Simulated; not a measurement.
# How AlP expands on heating

AlP in the cubic space group F4̄3m, with a = 5.508 Å. Computed with PBE phonons from the program in the quasi-harmonic approximation.

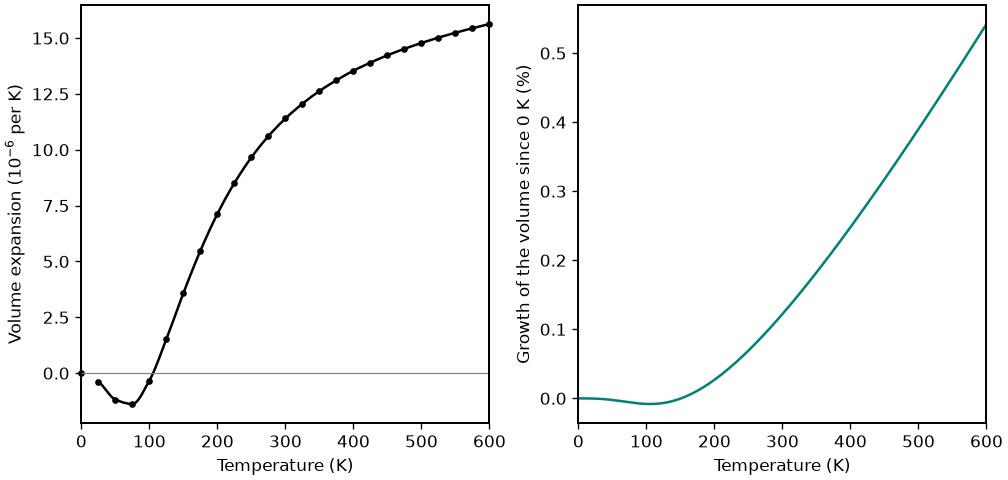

At 300 K the volume grows by 11.4 × 10⁻⁶ per kelvin, which is 3.8 × 10⁻⁶ for a length. Below about 110 K the coefficient is negative: there the crystal contracts as it warms. From 0 to 600 K the volume grows by 0.54 % in all. The quasi-harmonic approximation behind this lets the phonons depend on the volume and on nothing else, which fails near melting.

The run (DFPT phonons, PBE, AlP, 2 atoms, k-mesh 8×8×8, cutoff 420 eV, q-mesh 4×4×4) took 2.3 min on 2 threads of Intel Xeon Platinum 8375C at 2.90GHz (Ice Lake), shared host.
